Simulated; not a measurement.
# Electron bands of LiPb

LiPb in the cubic space group Pm3̄m, with a = 3.522 Å. The bands below were taken from an r²SCAN calculation by the program (a plane-wave cutoff of 500 eV and 12 × 12 × 12 k-points). Dots are the computed points. Zero is the Fermi level.

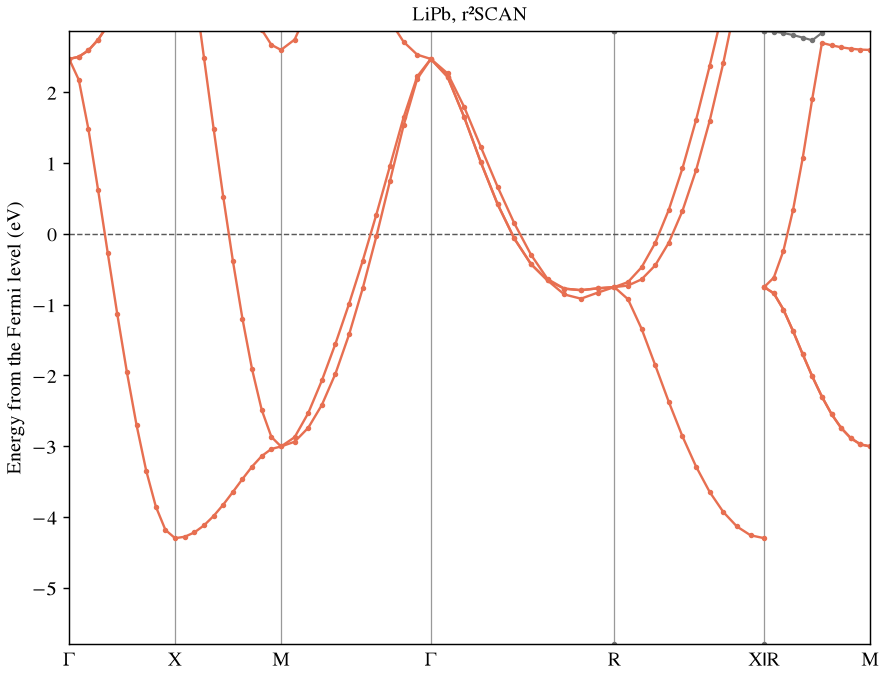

There is no gap: three bands pass through the Fermi level on the path. The lowest of them runs from −4.30 eV at X to 2.47 eV at Γ. Another, higher up, runs from −3.00 eV at M to 4.88 eV at X. The run leaves out spin–orbit coupling, which for Pb splits and shifts bands noticeably.

Run time: 4.4 s on 4 threads of Intel Xeon at 2.60GHz (Ice Lake), shared host (SCF, bands and DOS, r2SCAN, LiPb, 2 atoms, k-mesh 12×12×12, cutoff 500 eV, dense mesh 16×16×16).
